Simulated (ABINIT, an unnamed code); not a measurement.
**CsH (Fm-3m): from Born charge to LO-TO splitting**

How high does the longitudinal optical mode of CsH (Fm-3m) lie, given the transverse one, the Born charge and ε∞?

Program: ABINIT 10.8.3. Level of theory: DFT LDA, scalar-relativistic, plane waves, PseudoDojo norm-conserving pseudopotentials. Results are calculated unless marked as measured.

The database entry behind the starting cell differs from later determinations by our own check (0.1 to 0.3 % short, probably kX units), so it need not match the best structure at ambient conditions.

## (1) The relaxed structure

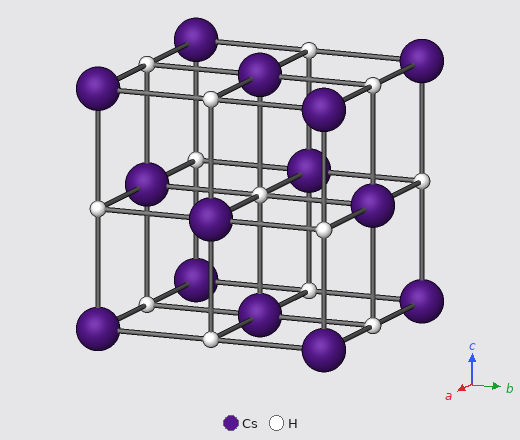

The cell as given, slightly off an axis (caesium purple, hydrogen white). This picture shows the conventional cell, with its axes. Some periodic images of atoms are drawn too.

This is the cell after its relaxation at this level of theory, not the database cell from which that began.

## (2) What the response run gave

A linear-response run on the relaxed cell, with the response to an electric field; only its zone-centre results are used. Cutoff 39 Ha, k mesh 4×4×4 with shifts.

Numbers of over 12 decimals in the logs are rounded to 6 here.

What it wrote:

```text
[banners, grids, parts of the stress and lines that vanish by symmetry left out]
- input  file    -> dfpt_gamma.abi
- output file    -> dfpt_gamma.abo
- root for input  files -> dfpt_gammai
[...]
DATASET    1 : space group Fm -3 m (#225); Bravais cF (face-center cubic)
[...]
nfft =      110592          nkpt =         128
[...]
DATASET    2 : space group Fm -3 m (#225); Bravais cF (face-center cubic)
[...]
nfft =      110592          nkpt =         128
[...]
== DATASET  1 ==================================================================
[...]
cutoff_energies: {ecut:  39.0, pawecutdg:  -1.0, }
[...]
-  1.00000   1.00000  180309                  znucl, zion, pspdat
[...]
Perturbation : derivative vs k along direction   1
[...]
-ETOT  1  -10.129818541762     -1.013E+01 6.956E-01 0.000E+00
 ETOT  2  -10.135548364097     -5.730E-03 9.287E-03 0.000E+00
 ETOT  3  -10.135708305026     -1.599E-04 2.261E-04 0.000E+00
 ETOT  4  -10.135715727965     -7.423E-06 1.737E-05 0.000E+00
 ETOT  5  -10.135716160497     -4.325E-07 4.002E-07 0.000E+00
[...]
At SCF step   18   max residual=  9.97E-21 < tolwfr=  1.00E-20 =>converged.
[...]
Perturbation : derivative vs k along direction   2
[...]
-ETOT  1  -10.129818541625     -1.013E+01 6.956E-01 0.000E+00
[...]
At SCF step   18   max residual=  9.97E-21 < tolwfr=  1.00E-20 =>converged.
[...]
Perturbation : derivative vs k along direction   3
[...]
-ETOT  1  -10.129818541487     -1.013E+01 6.956E-01 0.000E+00
[...]
At SCF step   18   max residual=  9.97E-21 < tolwfr=  1.00E-20 =>converged.
[...]
1        1       1.9282484080   -0.0000000000
     1        2      -0.9641242040   -0.0000000000
     1        3      -0.9641242040    0.0000000000
     2        1      -0.9641242040   -0.0000000000
     2        2       1.9282484080   -0.0000000000
     2        3       0.9641242040   -0.0000000000
     3        1      -0.9641242040    0.0000000000
     3        2       0.9641242040   -0.0000000000
     3        3       1.9282484080   -0.0000000000
[...]
== DATASET  2 ==================================================================
[...]
cutoff_energies: {ecut:  39.0, pawecutdg:  -1.0, }
[...]
Perturbation : displacement of atom   1   along direction   1
[...]
-ETOT  1  0.803763     -6.194E+02 3.474E+00 5.955E+01
[...]
At SCF step   10       vres2   =  1.17E-12 < tolvrs=  1.00E-10 =>converged.
[...]
At SCF step   10       vres2   =  1.09E-11 < tolvrs=  1.00E-10 =>converged.
[...]
-ETOT  1  0.574238     -8.464E+00 2.617E+00 3.325E+03
[...]
ETOT  9  6.16542610689844E-02 -7.067E-11 6.682E-12 1.126E-08
 ETOT 10  6.16542610626250E-02 -6.359E-12 5.582E-13 1.162E-11
 At SCF step   10       vres2   =  1.16E-11 < tolvrs=  1.00E-10 =>converged.
[...]
Dielectric tensor, in cartesian coordinates,
[...]
1    4   1    4         3.4916430216        -0.0000000000
   1    4   2    4         0.0000000000        -0.0000000000
   1    4   3    4         0.0000000000        -0.0000000000
   2    4   1    4         0.0000000000        -0.0000000000
   2    4   2    4         3.4916430216        -0.0000000000
   2    4   3    4        -0.0000000000        -0.0000000000
   3    4   1    4         0.0000000000        -0.0000000000
   3    4   2    4        -0.0000000000        -0.0000000000
   3    4   3    4         3.4916430216        -0.0000000000
  Effective charges, in cartesian coordinates,
[...]
1    1   1    4         1.1483428688         0.0000000000
   2    1   1    4        -0.0000000000         0.0000000000
   3    1   1    4         0.0000000000         0.0000000000
   1    2   1    4        -1.1272736304         0.0000000000
   2    2   1    4         0.0000000000         0.0000000000
[...]
Effective charges, in cartesian coordinates,
[...]
Rigid-atom elastic tensor , in cartesian coordinates,
[...]
Rigid-atom proper piezoelectric tensor, in cartesian coordinates,
[...]
2    4   2    6         0.0000000000         0.0000000000
   2    4   3    6         0.0000000000         0.0000000000
   3    4   1    5         0.0000000000         0.0000000000
   3    4   2    5         0.0000000000         0.0000000000
   3    4   3    5         0.0000000000         0.0000000000
   3    4   1    6         0.0000000000         0.0000000000
   3    4   2    6         0.0000000000         0.0000000000
   3    4   3    6         0.0000000000         0.0000000000
  Phonon wavevector (reduced coordinates) :  0.00000  0.00000  0.00000
 Phonon energies in Hartree :
[...]
Phonon frequencies in cm-1    :
- -8.649133E-02 -8.649082E-02 -8.648929E-02  4.541365E+02  4.541365E+02
-  4.541365E+02
  Phonon at Gamma, with non-analyticity in the
[...]
Phonon energies in Hartree :
[...]
Phonon frequencies in cm-1    :
- -8.649133E-02 -8.649082E-02  5.641371E-01  4.541365E+02  4.541365E+02
-  7.229699E+02
  Phonon at Gamma, with non-analyticity in the
[...]
Phonon energies in Hartree :
[...]
Phonon frequencies in cm-1    :
- -8.649133E-02 -8.648929E-02  5.641369E-01  4.541365E+02  4.541365E+02
-  7.229699E+02
  Phonon at Gamma, with non-analyticity in the
[...]
Phonon energies in Hartree :
[...]
Phonon frequencies in cm-1    :
- -8.649082E-02 -8.648929E-02  5.641368E-01  4.541365E+02  4.541365E+02
-  7.229699E+02
[...]
fcart2     0.0000000000E+00  0.0000000000E+00  0.0000000000E+00
           strten2     0.0000000000E+00  0.0000000000E+00  0.0000000000E+00
================================================================================
```

```csv
quantity,value
cell volume Ω (Å³),56.588
mass of Cs (u),132.905
mass of H (u),1.008
"Born charge of Cs, raw (e)",1.148
"Born charge of H, raw (e)",-1.127
ε∞,3.492
ω(TO) after the sum rule (cm⁻¹),454.1
```

## (3) The calculation

The charges must sum to zero over the cell; taking off their mean, 0.011 e, leaves Z* = 1.138 e on Cs. In the polar mode Cs moves against H, so the reduced mass is μ = 132.91 × 1.01 / 133.91 = 1.000 u.

A longitudinal wave builds up a field that adds to the restoring force: ω(LO)² = ω(TO)² + 4π Z*² / (μ Ω ε∞), in Hartree atomic units. With μ = 1824 electron masses and Ω = 381.87 bohr³ the second term is 6.6905e-06 Ha², or 322277 cm⁻² (1 Ha = 219474.6 cm⁻¹).

So ω(LO) = √(206243 + 322277) = 727.0 cm⁻¹, and by the Lyddane-Sachs-Teller relation ε₀ = ε∞ (ω(LO)/ω(TO))² = 8.95.

## (4) Check against the program

The analysis program adds the same non-analytic term to the full matrix.

What it wrote:

```text
[banners, grids, parts of the stress and lines that vanish by symmetry left out]
-outvars_anaddb: echo values of input variables ----------------------

 Flags :
[...]
Dielectric Tensor and Effective Charges
[...]
Effective charge tensors after
[...]
Phonon wavevector (reduced coordinates) :  0.00000  0.00000  0.00000
 Phonon energies in Hartree :
[...]
Phonon energies in meV     :
-  0.000000E+00  0.000000E+00  0.000000E+00  5.630570E+01  5.630570E+01
-  5.630570E+01
 Phonon frequencies in cm-1    :
-  0.000000E+00  0.000000E+00  0.000000E+00  4.541361E+02  4.541361E+02
-  4.541361E+02
 Phonon frequencies in Thz     :
-  0.000000E+00  0.000000E+00  0.000000E+00  1.361466E+01  1.361466E+01
-  1.361466E+01
 Phonon energies in Kelvin  :
-  0.000000E+00  0.000000E+00  0.000000E+00  6.534005E+02  6.534005E+02
-  6.534005E+02
[...]
-  1  0.00000000E+00  0.00000000E+00 -2.02398818E-03
-     0.00000000E+00  0.00000000E+00  0.00000000E+00
-  2  0.00000000E+00  0.00000000E+00 -2.02399268E-03
-     0.00000000E+00  0.00000000E+00  0.00000000E+00
[...]
-  1  0.00000000E+00 -2.02398818E-03  0.00000000E+00
-     0.00000000E+00  0.00000000E+00  0.00000000E+00
-  2  0.00000000E+00 -2.02399268E-03  0.00000000E+00
-     0.00000000E+00  0.00000000E+00  0.00000000E+00
[...]
-  1  2.02398818E-03  0.00000000E+00  0.00000000E+00
-     0.00000000E+00  0.00000000E+00  0.00000000E+00
-  2  2.02399268E-03  0.00000000E+00  0.00000000E+00
-     0.00000000E+00  0.00000000E+00  0.00000000E+00
[...]
-  1  0.00000000E+00  0.00000000E+00 -1.76260451E-04
-     0.00000000E+00  0.00000000E+00  0.00000000E+00
-  2 -3.35533242E-06  9.12870503E-06  2.32413824E-02
-     0.00000000E+00  0.00000000E+00  0.00000000E+00
[...]
-  1  0.00000000E+00 -1.76260439E-04  0.00000000E+00
-     0.00000000E+00  0.00000000E+00  0.00000000E+00
-  2 -9.19528845E-06  2.32413808E-02 -9.13003192E-06
-     0.00000000E+00  0.00000000E+00  0.00000000E+00
[...]
-  1  1.76260451E-04  0.00000000E+00  0.00000000E+00
-     0.00000000E+00  0.00000000E+00  0.00000000E+00
-  2 -2.32413824E-02 -9.19660574E-06 -3.35172019E-06
-     0.00000000E+00  0.00000000E+00  0.00000000E+00
[...]
-     1         -0.000000    -0.000000     0.000002     0.000002
-     2         -0.000000     0.000002     0.000000     0.000002
-     3         -0.000002    -0.000000     0.000000     0.000002
-     4          0.000166    -0.000450    -1.146404     1.146404
-     5          0.000454    -1.146404     0.000450     1.146404
-     6          1.146404     0.000454     0.000165     1.146404
[...]
-   1     Real    0.0000E+00  0.0000E+00  0.0000E+00  0.0000E+00  0.0000E+00  0.0000E+00  0.0000E+00
[...]
-  2.179506E+01
 Phonon energies in Kelvin  :
-  0.000000E+00  0.000000E+00  0.000000E+00  6.534005E+02  6.534005E+02
-  1.045998E+03
[...]
-  1  0.00000000E+00  0.00000000E+00 -2.02398818E-03
-     0.00000000E+00  0.00000000E+00  0.00000000E+00
-  2  0.00000000E+00  0.00000000E+00 -2.02399268E-03
-     0.00000000E+00  0.00000000E+00  0.00000000E+00
[...]
Phonon at Gamma, with non-analyticity in the
[...]
Phonon energies in Hartree :
[...]
Phonon energies in meV     :
-  0.000000E+00  0.000000E+00  0.000000E+00  5.630570E+01  5.630570E+01
-  9.013711E+01
 Phonon frequencies in cm-1    :
-  0.000000E+00  0.000000E+00  0.000000E+00  4.541361E+02  4.541361E+02
-  7.270048E+02
 Phonon frequencies in Thz     :
-  0.000000E+00  0.000000E+00  0.000000E+00  1.361466E+01  1.361466E+01
-  2.179506E+01
 Phonon energies in Kelvin  :
-  0.000000E+00  0.000000E+00  0.000000E+00  6.534005E+02  6.534005E+02
-  1.045998E+03
[...]
Phonon at Gamma, with non-analyticity in the
[...]
Phonon energies in Hartree :
[...]
Phonon energies in meV     :
-  0.000000E+00  0.000000E+00  0.000000E+00  5.630570E+01  5.630570E+01
-  9.013711E+01
 Phonon frequencies in cm-1    :
-  0.000000E+00  0.000000E+00  0.000000E+00  4.541361E+02  4.541361E+02
-  7.270048E+02
 Phonon frequencies in Thz     :
-  0.000000E+00  0.000000E+00  0.000000E+00  1.361466E+01  1.361466E+01
-  2.179506E+01
 Phonon energies in Kelvin  :
-  0.000000E+00  0.000000E+00  0.000000E+00  6.534005E+02  6.534005E+02
-  1.045998E+03
[...]
-  1  1.20334407E-05 -2.02364566E-03 -3.52366974E-05
-     0.00000000E+00  0.00000000E+00  0.00000000E+00
-  2  1.20343914E-05 -2.02364923E-03 -3.52358516E-05
-     0.00000000E+00  0.00000000E+00  0.00000000E+00
[...]
-  1  2.02393369E-03  1.18799367E-05  8.91491082E-06
-     0.00000000E+00  0.00000000E+00  0.00000000E+00
-  2  2.02393726E-03  1.18790401E-05  8.91400759E-06
-     0.00000000E+00  0.00000000E+00  0.00000000E+00
[...]
-  1  3.00426359E-05  1.06867796E-04 -1.36910431E-04
-     0.00000000E+00  0.00000000E+00  0.00000000E+00
-  2 -3.96136732E-03 -1.40913931E-02  1.80527604E-02
-     0.00000000E+00  0.00000000E+00  0.00000000E+00
[...]
-  1  1.40745425E-04 -9.63903984E-05 -4.43550266E-05
-     0.00000000E+00  0.00000000E+00  0.00000000E+00
-  2 -1.85584357E-02  1.27098626E-02  5.84857312E-03
-     0.00000000E+00  0.00000000E+00  0.00000000E+00
[...]
Direction                     Dielectric constant
[...]
Elastic Tensor (clamped ion) (unit:10^2GP):
[...]
Elastic Tensor (relaxed ion) (unit:10^2GP):
[...]
0.0000000  -0.0000000   0.0000000   0.0000000  21.0521814   0.0000000
   0.0000000   0.0000000  -0.0000000  -0.0000000  -0.0000000  21.0521826
-
```

```csv
quantity,by hand,program
ω(LO) (cm⁻¹),727.0,727.0
ε₀,8.95,8.95
```

## (5) Results

| Item | Value |
| --- | --- |
| TO mode | 454.1 cm⁻¹ |
| LO mode | 727 cm⁻¹ |
| static dielectric constant | 8.948 |

In words: The LO mode of CsH (Fm-3m) lies at 727 cm⁻¹, 273 cm⁻¹ above the TO mode; the formula meets the program within 0.1 cm⁻¹, as it must for a cubic crystal with one polar mode. ω(LO)² − ω(TO)² goes with Z*²/ε∞: an error of 5 % in ε∞ would move the LO mode by 10.6 cm⁻¹, and semilocal functionals tend to overestimate ε∞. The raw charges miss their sum by 0.021 e, a sign that the k mesh is short for the field response, so ε∞ may be some per cent too high. These are harmonic values at zero temperature, at the volume of this functional, for the structure held cubic; stability elsewhere in the zone is no part of this calculation.

Wall times in the study that this comes from, which may hold more runs than are used here (ABINIT, LDA, CsH, 2 atoms, k-mesh 4×4×4, cutoff 39 Ha), on shared hosts:

| run | hardware | wall time |
| --- | --- | --- |
| single point | 2 MPI ranks of Arm Neoverse N1 | 12 s |
| zone-centre linear response | 2 MPI ranks of Arm Neoverse N1 | 11 min |
| zone-centre analysis | 1 thread of Arm Neoverse N1 | 0.57 s |

Each time is that of one step. Some steps read the files of earlier runs, which need not all be listed here.

[Host names and launcher messages were left out of these logs when they were recorded.]

[Logs are printed without paths, hosts, clocks, repeated set-up lines and the standing remarks that a program may print on its own settings, such as how far it seeks lower states.]

[Hosts, paths, dates, database ids (printed as entryN), source tags and the programs' standing remarks are cut or masked in the printed files.]
